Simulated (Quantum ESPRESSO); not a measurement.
**Magnetic state of VO2 from several starts**

Aim: find out which collinear order of VO2 costs least.

Method: LDA with U = 2.56 eV on V d (ortho-atomic projectors); plane waves with GBRV 1.5 LDA potentials, no spin-orbit coupling, in Quantum ESPRESSO 7.5.

The database entry behind the starting cell differs from later determinations by our own check (a about 0.6 % short), so it need not match the best structure at ambient conditions.

## 1. Starting point

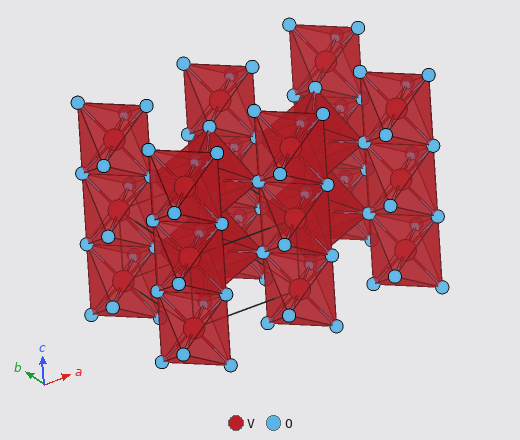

The cell as given, from a free direction (vanadium red, oxygen blue). 2×1×2 cells are drawn. Some periodic images of atoms are drawn too.

The cell comes from the Crystallography Open Database.

## 2. Run 1 (ferro ++)

The signs are those of the starting moments on the seeded atoms, the atoms that are given a moment.

Input file pw.in:

```
&CONTROL
  calculation = 'scf'
  prefix = 'pwscf'
  outdir = './tmp'
  pseudo_dir = './pseudo'
  disk_io = 'nowf'
  tprnfor = .true.
  tstress = .true.
/
&SYSTEM
  ibrav = 0
  nat = 6
  ntyp = 2
  ecutwfc = 40
  ecutrho = 280
  nbnd = 37
  occupations = 'smearing'
  smearing = 'fd'
  degauss = 0.00734986
  nspin = 2
  starting_magnetization(1) = 0.1538
  starting_magnetization(2) = 0
/
&ELECTRONS
  conv_thr = 1.2d-08
  electron_maxstep = 150
  mixing_beta = 0.3
/
ATOMIC_SPECIES
V      50.9415 v_lda_v1.4.uspp.F.UPF
O      15.9990 o_lda_v1.2.uspp.F.UPF
CELL_PARAMETERS angstrom
   4.5300000000    0.0000000000    0.0000000000
   0.0000000000    4.5300000000    0.0000000000
   0.0000000000    0.0000000000    2.8690000000
ATOMIC_POSITIONS crystal
V       0.0000000000    0.0000000000    0.0000000000
V       0.5000000000    0.5000000000    0.5000000000
O       0.3050000000    0.3050000000    0.0000000000
O       0.1950000000    0.8050000000    0.5000000000
O       0.6950000000    0.6950000000    0.0000000000
O       0.8050000000    0.1950000000    0.5000000000
K_POINTS automatic
8 8 8 0 0 0
HUBBARD {ortho-atomic}
U V-3d 2.5600
```

On the command line:

```console
$ OMP_NUM_THREADS=1 mpirun -n 2 pw.x -nk 2 -in pw.in > pw.out
```

What it wrote:

```text
Program PWSCF v.7.5 starts

     Message from routine setup:
     using ibrav=0 with symmetry is DISCOURAGED, use correct ibrav instead

     K-points division:     npool     =       2
     Subspace diagonalization in iterative solution of the eigenvalue problem:

     G-vector sticks info
     --------------------
     sticks:   dense  smooth     PW     G-vecs:    dense   smooth      PW
     Sum        1617     941    293                31373    13593    2409

     Using Slab Decomposition

     bravais-lattice index     =            0
     lattice parameter (alat)  =       8.5605  a.u.
     unit-cell volume          =     397.3046 (a.u.)^3
     number of atoms/cell      =            6
     number of atomic types    =            2
     number of electrons       =        50.00
     number of Kohn-Sham states=           37
     kinetic-energy cutoff     =      40.0000  Ry
     charge density cutoff     =     280.0000  Ry
     scf convergence threshold =      1.2E-08
     mixing beta               =       0.3000
     number of iterations used =            8  plain     mixing
     Exchange-correlation= SLA  PZ   NOGX NOGC
                           (   1   1   0   0   0   0   0)
     Hubbard projectors: ortho-atomic
     Hubbard parameters of DFT+U (Dudarev formulation) in eV:
     U(V-3d) =  2.5600

     Internal variables: lda_plus_u =T, lda_plus_u_kind = 0

     Internal variables: orbital_resolved =F, hub_pot_fix =F, apply_U = F

     celldm(1)=   8.560459  celldm(2)=   0.000000  celldm(3)=   0.000000
     celldm(4)=   0.000000  celldm(5)=   0.000000  celldm(6)=   0.000000

     crystal axes: (cart. coord. in units of alat)
               a(1) = (   1.000000   0.000000   0.000000 )
               a(2) = (   0.000000   1.000000   0.000000 )
               a(3) = (   0.000000   0.000000   0.633333 )

     reciprocal axes: (cart. coord. in units 2 pi/alat)
               b(1) = (  1.000000  0.000000  0.000000 )
               b(2) = (  0.000000  1.000000  0.000000 )
               b(3) = (  0.000000  0.000000  1.578947 )

     PseudoPot. # 1 for V  read from file:
     v_lda_v1.4.uspp.F.UPF
     Pseudo is Ultrasoft + core correction, Zval = 13.0
     Generated by new atomic code, or converted to UPF format
     Using radial grid of  853 points,  6 beta functions with:
                l(1) =   0
                l(2) =   0
                l(3) =   1
                l(4) =   1
                l(5) =   2
                l(6) =   2
     Q(r) pseudized with  8 coefficients,  rinner =    1.100   1.100   1.100
                                                       1.100   1.100

     PseudoPot. # 2 for O  read from file:
     o_lda_v1.2.uspp.F.UPF
     Pseudo is Ultrasoft + core correction, Zval =  6.0
     Generated by new atomic code, or converted to UPF format
     Using radial grid of  737 points,  5 beta functions with:
                l(1) =   0
                l(2) =   0
                l(3) =   1
                l(4) =   1
                l(5) =   2
     Q(r) pseudized with  8 coefficients,  rinner =    0.900   0.900   0.900
                                                       0.900   0.900

     atomic species   valence    mass     pseudopotential
     V                13.00    50.94150     V ( 1.00)
     O                 6.00    15.99900     O ( 1.00)

     Starting magnetic structure
     atomic species   magnetization
     V               0.154
     O               0.000

     16 Sym. Ops., with inversion, found ( 8 have fractional translation)

   Cartesian axes

     site n.     atom                  positions (alat units)
         1        V      tau(   1) = (   0.0000000   0.0000000   0.0000000  )
         2        V      tau(   2) = (   0.5000000   0.5000000   0.3166667  )
         3        O      tau(   3) = (   0.3050000   0.3050000   0.0000000  )
         4        O      tau(   4) = (   0.1950000   0.8050000   0.3166667  )
         5        O      tau(   5) = (   0.6950000   0.6950000   0.0000000  )
         6        O      tau(   6) = (   0.8050000   0.1950000   0.3166667  )

     number of k points=    75  Fermi-Dirac smearing, width (Ry)=  0.0073
                       cart. coord. in units 2pi/alat
        k(    1) = (   0.0000000   0.0000000   0.0000000), wk =   0.0019531
        k(    2) = (   0.0000000   0.0000000   0.1973684), wk =   0.0039062
        k(    3) = (   0.0000000   0.0000000   0.3947368), wk =   0.0039062
        k(    4) = (   0.0000000   0.0000000   0.5921053), wk =   0.0039062
        k(    5) = (   0.0000000   0.0000000  -0.7894737), wk =   0.0019531
        [... 70 further k-points ...]

     Dense  grid:    31373 G-vectors     FFT dimensions: (  48,  48,  30)

     Smooth grid:    13593 G-vectors     FFT dimensions: (  36,  36,  24)

     Check: negative core charge=   -0.000004
     Generating pointlists ...
     new r_m :   0.1732 (alat units)  1.4828 (a.u.) for type    1
     new r_m :   0.1732 (alat units)  1.4828 (a.u.) for type    2

     Initial potential from superposition of free atoms

     starting charge      49.9979, renormalised to      50.0000

     negative rho (up, down):  1.016E-03 7.406E-04

     STARTING HUBBARD OCCUPATIONS:

     =================== HUBBARD OCCUPATIONS ===================
     ------------------------ ATOM    1 ------------------------
     Tr[ns(  1)] (up, down, total) =   3.00000  0.00000  3.00000
     Atomic magnetic moment for atom   1 =   3.00000
     [... lines left out ...]
     ------------------------ ATOM    2 ------------------------
     Tr[ns(  2)] (up, down, total) =   3.00000  0.00000  3.00000
     Atomic magnetic moment for atom   2 =   3.00000
     [... lines left out ...]
     Number of occupied Hubbard levels =    6.0000

     Atomic wfc used for Hubbard projectors are orthogonalized

     Starting wfcs are   36 randomized atomic wfcs +    1 random wfcs

     Self-consistent Calculation

     iteration #  1     ecut=    40.00 Ry     beta= 0.30
     Davidson diagonalization with overlap
     ethr =  1.00E-02,  avg # of iterations =  5.6

     =================== HUBBARD OCCUPATIONS ===================
     ------------------------ ATOM    1 ------------------------
     Tr[ns(  1)] (up, down, total) =   1.69035  0.53012  2.22047
     Atomic magnetic moment for atom   1 =   1.16023
     [... lines left out ...]
     ------------------------ ATOM    2 ------------------------
     Tr[ns(  2)] (up, down, total) =   1.69035  0.53012  2.22047
     Atomic magnetic moment for atom   2 =   1.16023
     [... lines left out ...]
     Number of occupied Hubbard levels =    4.4409

     negative rho (up, down):  1.082E-03 1.296E-03

     total energy              =    -418.79233267 Ry
     estimated scf accuracy    <       2.77288187 Ry

     total magnetization       =     2.00 Bohr mag/cell
     absolute magnetization    =     2.56 Bohr mag/cell

     iteration #  2     ecut=    40.00 Ry     beta= 0.30
     Davidson diagonalization with overlap
     ethr =  5.55E-03,  avg # of iterations =  2.1

     negative rho (up, down):  8.153E-04 1.427E-03

     total energy              =    -419.27856372 Ry
     estimated scf accuracy    <       0.68249532 Ry

     total magnetization       =     2.01 Bohr mag/cell
     absolute magnetization    =     3.54 Bohr mag/cell

     iteration #  3     ecut=    40.00 Ry     beta= 0.30
     Davidson diagonalization with overlap
     ethr =  1.36E-03,  avg # of iterations =  1.4

     negative rho (up, down):  6.802E-04 1.792E-03

     total energy              =    -419.39044454 Ry
     estimated scf accuracy    <       0.10341470 Ry

     total magnetization       =     2.00 Bohr mag/cell
     absolute magnetization    =     2.80 Bohr mag/cell

     [... further iterations left out ...]

     iteration # 17     ecut=    40.00 Ry     beta= 0.30
     Davidson diagonalization with overlap
     ethr =  1.43E-09,  avg # of iterations =  1.5

     negative rho (up, down):  4.505E-04 2.177E-03

     total energy              =    -419.41520344 Ry
     estimated scf accuracy    <       0.00000019 Ry

     total magnetization       =     2.00 Bohr mag/cell
     absolute magnetization    =     2.86 Bohr mag/cell

     iteration # 18     ecut=    40.00 Ry     beta= 0.30
     Davidson diagonalization with overlap
     ethr =  3.88E-10,  avg # of iterations =  2.1

     negative rho (up, down):  4.502E-04 2.177E-03

     total energy              =    -419.41520400 Ry
     estimated scf accuracy    <       0.00000010 Ry

     total magnetization       =     2.00 Bohr mag/cell
     absolute magnetization    =     2.86 Bohr mag/cell

     iteration # 19     ecut=    40.00 Ry     beta= 0.30
     Davidson diagonalization with overlap
     ethr =  2.01E-10,  avg # of iterations =  1.5

     negative rho (up, down):  4.498E-04 2.177E-03

     total energy              =    -419.41520426 Ry
     estimated scf accuracy    <       0.00000002 Ry

     total magnetization       =     2.00 Bohr mag/cell
     absolute magnetization    =     2.86 Bohr mag/cell

     iteration # 20     ecut=    40.00 Ry     beta= 0.30
     Davidson diagonalization with overlap
     ethr =  4.41E-11,  avg # of iterations =  2.0

     negative rho (up, down):  4.498E-04 2.177E-03

     Magnetic moment per site  (integrated on atomic sphere of radius R)
     atom   1 (R=0.173)  charge=  9.4500  magn=  0.9137
     atom   2 (R=0.173)  charge=  9.4500  magn=  0.9137
     atom   3 (R=0.173)  charge=  5.2759  magn= -0.0990
     atom   4 (R=0.173)  charge=  5.2759  magn= -0.0990
     atom   5 (R=0.173)  charge=  5.2759  magn= -0.0990
     atom   6 (R=0.173)  charge=  5.2759  magn= -0.0990

     End of self-consistent calculation

     =================== HUBBARD OCCUPATIONS ===================
     ------------------------ ATOM    1 ------------------------
     Tr[ns(  1)] (up, down, total) =   2.23957  1.00996  3.24953
     Atomic magnetic moment for atom   1 =   1.22961
     [... lines left out ...]
     ------------------------ ATOM    2 ------------------------
     Tr[ns(  2)] (up, down, total) =   2.23957  1.00996  3.24953
     Atomic magnetic moment for atom   2 =   1.22961
     [... lines left out ...]
     Number of occupied Hubbard levels =    6.4991

     Number of k-points >= 100: set verbosity='high' to print the bands.

     the Fermi energy is    10.6211 ev

!    total energy              =    -419.41520432 Ry
     estimated scf accuracy    <          1.9E-09 Ry
     smearing contrib. (-TS)   =      -0.00903218 Ry
     internal energy E=F+TS    =    -419.40617214 Ry

     The total energy is F=E-TS. E is the sum of the following terms:
     one-electron contribution =    -160.08728737 Ry
     hartree contribution      =     104.30308215 Ry
     xc contribution           =     -67.36609089 Ry
     ewald contribution        =    -296.62280620 Ry
     Hubbard energy            =       0.36693017 Ry

     total magnetization       =     2.00 Bohr mag/cell
     absolute magnetization    =     2.86 Bohr mag/cell

     convergence has been achieved in  20 iterations

     negative rho (up, down):  4.498E-04 2.177E-03

     Forces acting on atoms (cartesian axes, Ry/au):

     atom    1 type  1   force =     0.00000000    0.00000000    0.00000000
     atom    2 type  1   force =     0.00000000    0.00000000   -0.00000000
     atom    3 type  2   force =    -0.01354984   -0.01354984   -0.00000000
     atom    4 type  2   force =     0.01354984   -0.01354984    0.00000000
     atom    5 type  2   force =     0.01354984    0.01354984   -0.00000000
     atom    6 type  2   force =    -0.01354984    0.01354984    0.00000000

     Total force =     0.038325     Total SCF correction =     0.000011

     Computing stress (Cartesian axis) and pressure

     negative rho (up, down):  4.498E-04 2.177E-03
          total   stress  (Ry/bohr**3)                   (kbar)     P=      -64.63
  -0.00041744   0.00000000   0.00000000          -61.41        0.00        0.00
   0.00000000  -0.00041744   0.00000000            0.00      -61.41        0.00
   0.00000000   0.00000000  -0.00048310            0.00        0.00      -71.07

=------------------------------------------------------------------------------=
   JOB DONE.
=------------------------------------------------------------------------------=
```

Wall time 1.9 min (2 MPI ranks of Intel Xeon Platinum 8488C (Sapphire Rapids), shared host); peak memory 0.46 GiB; 3.9 min of CPU time.

Spin moment in the atom's sphere by atom:

```tsv
atom	spin moment in the atom's sphere (μB)
V1	0.914
V2	0.914
O3	-0.099
O4	-0.099
O5	-0.099
O6	-0.099
```

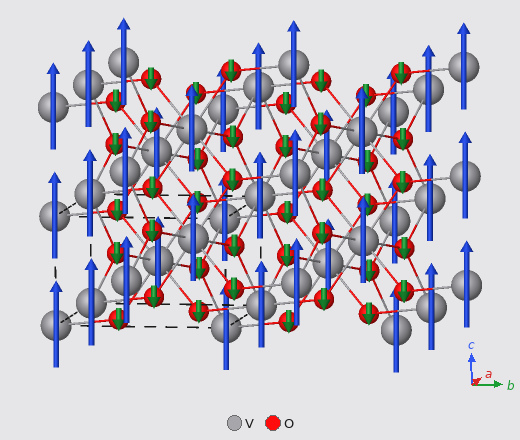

Spin moment in the atom's sphere as arrows, the longest 0.914 μB. Up and down stand for the sign. Arrows give size and sign along the axis of quantisation, drawn up and down the page. Each arrow also spans its atom, so small moments look longer than they are. The two directions have two colours. 2×2×2 cells are drawn. Some periodic images of atoms are drawn too.

Numbers from this step:

| Item | Value |
| --- | --- |
| smearing term TS | 0.1229 eV |
| pressure | -6.463 GPa |
| magnetization | 2 μB |
| absolute magnetization | 2.858 μB |
| final state | ferromagnetic |

[end of part 1 of 3]

[Logs and program files are shortened in this print: banners, set-up blocks, solver, clock and traceback lines can be left out without a mark of their own.]

[Logs are printed without paths, hosts, clocks, repeated set-up lines and the standing remarks that a program may print on its own settings, such as how far it seeks lower states.]

[Hosts, paths, dates, database ids (printed as entryN), source tags and the programs' standing remarks are cut or masked in the printed files.]

[Where a cell is said to come from a database of computed structures, the database is the Materials Project.]
